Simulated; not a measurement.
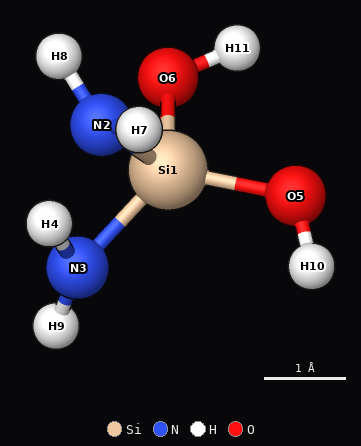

Fig. 1: The input geometry (ball-and-stick view, seen at a tilt; atoms are numbered from 1 in the order of the input). Bond lengths as drawn: H–N 1.01 to 1.10 Å, H–O 0.96 Å, N–Si 1.66 to 1.78 Å and O–Si 1.64 to 1.65 Å.

Run report: SiN2H6O2, geometry relaxation (part 1 of 2)

- system: SiN2H6O2
- method: RKS PBE0-D4/def2-TZVP

The geometry is a transition state displaced along its imaginary mode. The reaction was set up to form N2–H4 and to break Si1–N2 and N3–H4 (atoms counted from 1 in the order of the input); sticks are drawn by distance alone. Figures and captions count atoms from 1; the log counts them from 0 in places.

Input file:
```yaml
crystal:
  periodic: [false, false, false]
  atoms:
    - {symbol: Si, position_ang: [-0.404150, 0.041020, -0.007151]}
    - {symbol: N, position_ang: [1.315125, 0.495272, 0.142520]}
    - {symbol: N, position_ang: [0.092573, -1.426439, 0.596998]}
    - {symbol: H, position_ang: [1.060593, -0.913249, 0.622299]}
    - {symbol: O, position_ang: [-0.970335, 0.178148, -1.545949]}
    - {symbol: O, position_ang: [-1.359491, 1.044931, 0.864089]}
    - {symbol: H, position_ang: [1.861147, 0.643461, -0.689807]}
    - {symbol: H, position_ang: [1.558590, 1.171350, 0.850980]}
    - {symbol: H, position_ang: [-0.388830, -2.257251, 0.932502]}
    - {symbol: H, position_ang: [-0.834799, -0.588656, -2.104734]}
    - {symbol: H, position_ang: [-1.930222, 1.611413, 0.338153]}
basis:
  gaussian: {orbitals: def2-TZVP}
hamiltonian: {xc: pbe0, dispersion: d4}
relax: {f_tol: 0.005, max_steps: 200}
```

Machine: 8 threads of Arm Neoverse V1, 23 GiB of memory available, shared host.

Run as:
```bash
dft run in.yaml --threads 8 --pin off --events-out ev --progress --plain --max-ram 19148MiB
```

The program's output:
```
Functional definition: PBE0
  name "PBE0"
  cite "Adamo & Barone, J. Chem. Phys. 110, 6158 (1999) doi:10.1063/1.478522"
  cite "Perdew, Burke & Ernzerhof, Phys. Rev. Lett. 77, 3865 (1996) doi:10.1103/PhysRevLett.77.3865"
  parent pbe
  parameter a = 0.25
  parameter kappa = 0.804
  parameter beta = 0.06672455060314922
  exchange = (1 - a)*pbe_x(kappa = kappa, mu = beta*pi^2/3) + a*exact_x
  correlation = pbe_c(beta = beta)
1144 factors; their error is unknown
mean field evaluation 1: about -15028.5597 eV, gradient 9.9e1 eV
mean field evaluation 2: about -15013.3523 eV, gradient 1.3e2 eV
mean field evaluation 4: about -15045.0416 eV, gradient 4.8e0 eV
mean field evaluation 8: about -15045.0847 eV, gradient 8.0e-2 eV
mean field evaluation 16: about -15045.1300 eV, gradient 7.2e-5 eV
mean field -15045.13001424 eV, -552.8983300680 hartree, gradient 7.2e-5 eV, S^2 0.000000; 0 other end points of the search recorded, 0 dependent functions left out
the calculation of the forces begins
reference -15045.13004280 eV, -552.8983311173 hartree; 25, 25 occupied and 172, 172 virtual orbitals, 1144 factors
relax step   1: F+E_penalty+E_count = -15045.31428003 eV  Δ(F+E_penalty+E_count) = +0.000e0 eV  max|allowed force component| = 2.310e0 eV/Å  Δτ_max = 0.0000 Å  (27 SCF iters, accepted)
these checks for a lower state are left out or cut short: starts, cluster_reference, orbital_swaps, neighbouring_geometries, increment
1144 factors; their error is unknown
mean field -15045.48682611 eV, -552.9114426622 hartree, gradient 2.0e-5 eV, S^2 0.000000; 0 other end points of the search recorded, 0 dependent functions left out
[... from here on the field's lines of each further geometry are left out, up to the last ...]
relax step   2: F+E_penalty+E_count = -15045.67148088 eV  Δ(F+E_penalty+E_count) = -3.572e-1 eV  max|allowed force component| = 2.418e0 eV/Å  Δτ_max = 0.1186 Å  (30 SCF iters, accepted)
relax step   3: F+E_penalty+E_count = -15046.17851542 eV  Δ(F+E_penalty+E_count) = -5.070e-1 eV  max|allowed force component| = 1.607e0 eV/Å  Δτ_max = 0.1996 Å  (31 SCF iters, accepted)
relax step   4: F+E_penalty+E_count = -15046.52003380 eV  Δ(F+E_penalty+E_count) = -3.415e-1 eV  max|allowed force component| = 9.707e-1 eV/Å  Δτ_max = 0.1949 Å  (30 SCF iters, accepted)
relax step   5: F+E_penalty+E_count = -15046.74082469 eV  Δ(F+E_penalty+E_count) = -2.208e-1 eV  max|allowed force component| = 5.397e-1 eV/Å  Δτ_max = 0.2000 Å  (30 SCF iters, accepted)
relax step   6: F+E_penalty+E_count = -15046.81790023 eV  Δ(F+E_penalty+E_count) = -7.708e-2 eV  max|allowed force component| = 5.456e-1 eV/Å  Δτ_max = 0.2000 Å  (29 SCF iters, accepted)
relax step   7: F+E_penalty+E_count = -15046.83802813 eV  Δ(F+E_penalty+E_count) = -2.013e-2 eV  max|allowed force component| = 5.544e-1 eV/Å  Δτ_max = 0.2000 Å  (29 SCF iters, accepted)
relax step   8: F+E_penalty+E_count = -15046.86717815 eV  Δ(F+E_penalty+E_count) = -2.915e-2 eV  max|allowed force component| = 3.391e-1 eV/Å  Δτ_max = 0.2000 Å  (35 SCF iters, accepted)
relax step   9: F+E_penalty+E_count = -15046.89426243 eV  Δ(F+E_penalty+E_count) = -2.708e-2 eV  max|allowed force component| = 2.157e-1 eV/Å  Δτ_max = 0.2000 Å  (36 SCF iters, accepted)
relax step  10: F+E_penalty+E_count = -15046.90301132 eV  Δ(F+E_penalty+E_count) = -8.749e-3 eV  max|allowed force component| = 1.217e-1 eV/Å  Δτ_max = 0.1066 Å  (29 SCF iters, accepted)
relax step  11: F+E_penalty+E_count = -15046.90306472 eV  Δ(F+E_penalty+E_count) = -5.340e-5 eV  max|allowed force component| = 2.684e-1 eV/Å  Δτ_max = 0.0491 Å  (30 SCF iters, accepted)
relax step  12: F+E_penalty+E_count = -15046.89075697 eV  Δ(F+E_penalty+E_count) = +1.231e-2 eV  max|allowed force component| = 8.808e-1 eV/Å  Δτ_max = 0.0823 Å  (30 SCF iters, rejected (line search))
relax step  13: F+E_penalty+E_count = -15046.90626399 eV  Δ(F+E_penalty+E_count) = -3.199e-3 eV  max|allowed force component| = 2.815e-2 eV/Å  Δτ_max = 0.0406 Å  (30 SCF iters, accepted)
relax step  14: F+E_penalty+E_count = -15046.90623684 eV  Δ(F+E_penalty+E_count) = +2.716e-5 eV  max|allowed force component| = 9.985e-2 eV/Å  Δτ_max = 0.0296 Å  (30 SCF iters, rejected (line search))
relax step  15: F+E_penalty+E_count = -15046.90656131 eV  Δ(F+E_penalty+E_count) = -2.973e-4 eV  max|allowed force component| = 9.110e-3 eV/Å  Δτ_max = 0.0139 Å  (30 SCF iters, accepted)
relax step  16: F+E_penalty+E_count = -15046.90657937 eV  Δ(F+E_penalty+E_count) = -1.806e-5 eV  max|allowed force component| = 8.449e-3 eV/Å  Δτ_max = 0.0035 Å  (32 SCF iters, accepted)
the calculation of the forces begins
reference -15046.71520045 eV, -552.9565845868 hartree; 25, 25 occupied and 172, 172 virtual orbitals, 1144 factors
relax step  17: F+E_penalty+E_count = -15046.90659318 eV  Δ(F+E_penalty+E_count) = -1.381e-5 eV  max|allowed force component| = 2.209e-3 eV/Å  Δτ_max = 0.0043 Å  (32 SCF iters, accepted)
```

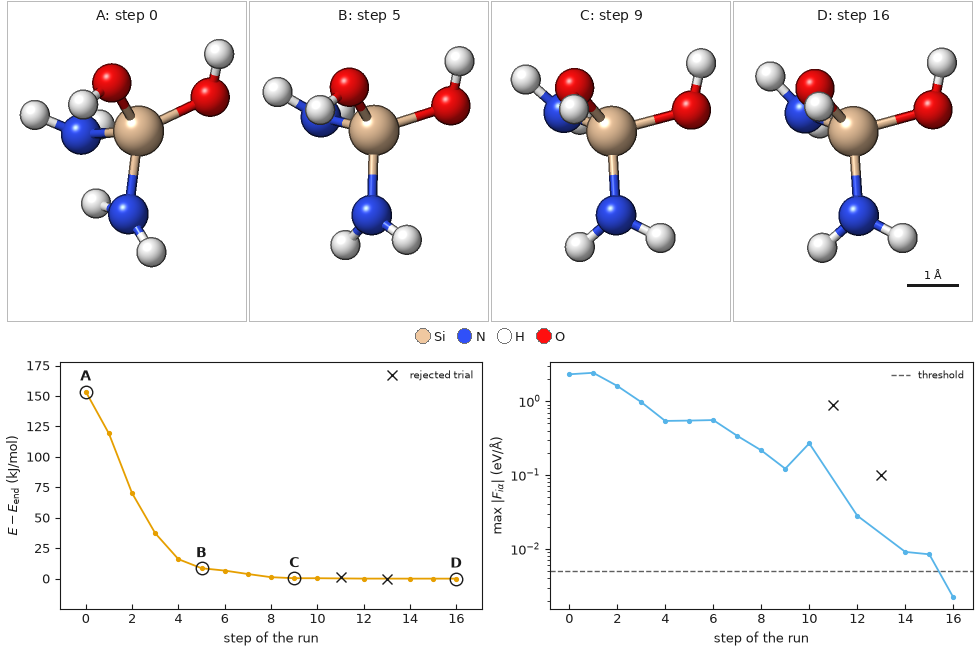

Fig. 2: Frames of the relaxation (ball-and-stick view, seen at a tilt) above the curves, on which the letters mark them (the first geometry is step 0 here and step 1 in the log).

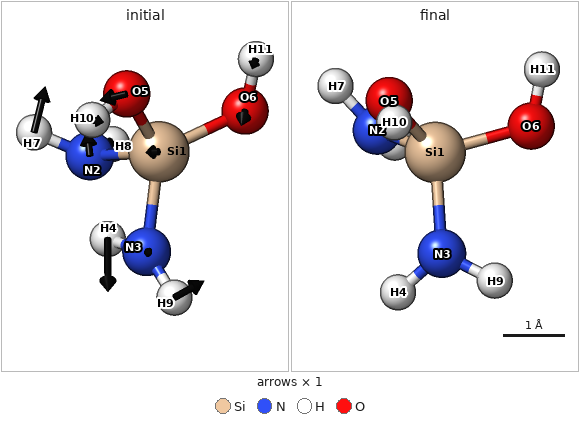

Fig. 3: Before (left) and after (right) the relaxation, at one scale (ball-and-stick view, seen at a tilt). The black arrows give the displacements, at true length. After 16 geometry steps the energy has fallen by 153.6 kJ/mol. The largest force component goes from 2.3 to 0.0022 eV/Å. The line search rejected the trial steps at points 11, 13 (counted from 0) and went back. The atom that moves furthest after the best rigid fit is H4 (1.12 Å). By element the largest moves are H 1.12 Å, O 0.50 Å, N 0.44 Å, Si 0.27 Å. Among the contacts that change: N3–H4 1.096 → 1.004 Å, Si1–N2 1.785 → 1.699 Å, Si1–N3 1.663 → 1.697 Å, N3–H9 1.017 → 1.004 Å. Among the angles that change: Si1–N3–H4 81.9° → 122.6°, H4–N3–H9 142.5° → 113.6°, N2–Si1–N3 84.6° → 112.2°. (Atoms are counted from 1 in the order of the input.)

```
1144 factors; their error is unknown
mean field -15046.71517093 eV, -552.9565835019 hartree, gradient 1.4e-5 eV, S^2 0.000000; 1 other end points of the search recorded, 0 dependent functions left out
the calculation of the forces begins
reference -15046.71520045 eV, -552.9565845868 hartree; 25, 25 occupied and 172, 172 virtual orbitals, 1144 factors
Total energy: -15046.90662270 eV, -552.9636192246 hartree
Atom 0 at    -0.143446     0.066714    -0.062800 Å, force    -0.000719     0.001113    -0.000927 eV/Å
Atom 1 at     1.322790     0.924862    -0.018484 Å, force    -0.002209    -0.001070    -0.000730 eV/Å
Atom 2 at    -0.007696    -1.469668     0.644015 Å, force    -0.000958     0.000247     0.000775 eV/Å
Atom 3 at     0.853803    -1.984414     0.657942 Å, force    -0.000124    -0.000590    -0.000832 eV/Å
Atom 4 at    -0.480800     0.068217    -1.676166 Å, force     0.002089     0.000533     0.000132 eV/Å
Atom 5 at    -1.401092     0.717433     0.779188 Å, force     0.000431    -0.001244     0.001714 eV/Å
Atom 6 at     1.649337     1.416621    -0.831997 Å, force     0.000338     0.000700     0.000062 eV/Å
Atom 7 at     1.715475     1.279403     0.835633 Å, force     0.001011     0.000706     0.000405 eV/Å
Atom 8 at    -0.698345    -1.824402     1.280891 Å, force     0.000231     0.000378     0.000078 eV/Å
Atom 9 at    -0.995103    -0.677438    -1.986409 Å, force    -0.000427    -0.000914     0.000118 eV/Å
Atom 10 at    -1.814722     1.482673     0.378086 Å, force     0.000339     0.000142    -0.000796 eV/Å
Dipole moment:     0.042002    -0.033472     0.023669 e Å
```

Trajectory as extended XYZ (Å, eV, eV/Å), 17 frames, from step=1 to step=17:
```
11
Properties=species:S:1:pos:R:3:forces:R:3 step=1 energy=-15045.31428
Si   -0.4042    0.0410   -0.0072    0.3473   0.6016  -0.1784
N     1.3151    0.4953    0.1425    0.1495   1.5303  -0.4815
N     0.0926   -1.4264    0.5970   -1.1532  -0.4512  -0.0722
H     1.0606   -0.9132    0.6223   -0.1454  -2.3099   0.9069
O    -0.9703    0.1781   -1.5459   -0.0603  -0.1251   0.0140
O    -1.3595    1.0449    0.8641   -0.0849  -0.0629  -0.0354
H     1.8611    0.6435   -0.6898    0.0578   0.2273  -0.0995
H     1.5586    1.1713    0.8510    0.0283   0.1734  -0.1040
H    -0.3888   -2.2573    0.9325    0.7911   0.4596  -0.0295
H    -0.8348   -0.5887   -2.1047    0.0246   0.0243   0.0054
H    -1.9302    1.6114    0.3382    0.0451  -0.0675   0.0741
11
Properties=species:S:1:pos:R:3:forces:R:3 step=2 energy=-15045.67148
Si   -0.3750    0.0399   -0.0029    0.4925   0.6718  -0.1526
N     1.3346    0.5331    0.1298   -0.2177   0.9207  -0.3990
N     0.0523   -1.4585    0.5997    0.2450   0.9199  -0.4121
H     1.0545   -1.0251    0.6612   -0.9764  -2.4182   0.7916
O    -0.9538    0.1740   -1.5373   -0.0302  -0.1599  -0.0191
O    -1.3420    1.0314    0.8692   -0.0558  -0.0935   0.0686
H     1.8516    0.7204   -0.7175   -0.0572   0.1011   0.0080
H     1.5524    1.2417    0.8171   -0.0284   0.0490  -0.0850
H    -0.4457   -2.2649    0.9320    0.6024   0.0229   0.1837
H    -0.8177   -0.5915   -2.0972    0.0161   0.0156  -0.0150
H    -1.9108    1.5995    0.3457    0.0096  -0.0293   0.0308
11
Properties=species:S:1:pos:R:3:forces:R:3 step=3 energy=-15046.17851
Si   -0.3360    0.0568   -0.0046    0.6661   0.6421  -0.0914
N     1.3541    0.5895    0.1089   -0.7187   0.3519  -0.2495
N     0.0316   -1.4727    0.5984   -0.9814   0.8787  -0.7330
H     0.9966   -1.2075    0.7178    0.6764  -1.6070   0.8560
O    -0.9408    0.1701   -1.5318    0.0244  -0.1879   0.0048
O    -1.3271    1.0199    0.8735    0.0107  -0.1506   0.1454
H     1.8442    0.8029   -0.7414    0.0353   0.0717  -0.2350
H     1.5519    1.3136    0.7792   -0.0277   0.1420   0.1130
H    -0.4730   -2.2640    0.9352    0.3230  -0.1502   0.2335
H    -0.8016   -0.5952   -2.0905    0.0145   0.0040  -0.0322
H    -1.8997    1.5867    0.3552   -0.0225   0.0053  -0.0116
11
Properties=species:S:1:pos:R:3:forces:R:3 step=4 energy=-15046.52003
Si   -0.2997    0.0862   -0.0119    0.4345  -0.0446   0.1216
N     1.3581    0.6429    0.0860   -0.3391   0.5078  -0.2853
N     0.0007   -1.4757    0.5878    0.8334   0.6603  -0.1722
H     1.0091   -1.3877    0.7909   -0.9534  -0.9707   0.1919
O    -0.9329    0.1660   -1.5316    0.1073  -0.1023   0.0292
O    -1.3195    1.0102    0.8785    0.0963  -0.1135   0.1268
H     1.8395    0.8682   -0.7755   -0.1315  -0.0232   0.0868
H     1.5490    1.3743    0.7600   -0.0688  -0.0916  -0.0794
H    -0.5173   -2.2607    0.9360    0.0396   0.1627   0.0134
H    -0.7892   -0.6004   -2.0873    0.0181  -0.0097  -0.0089
H    -1.8975    1.5767    0.3670   -0.0364   0.0247  -0.0239
```

The PBE0-D4/def2-TZVP run behind this (11 atoms in its input) needed 33 s (wall time) on 8 threads of Arm Neoverse V1. The machine was shared, and the program was a development build.
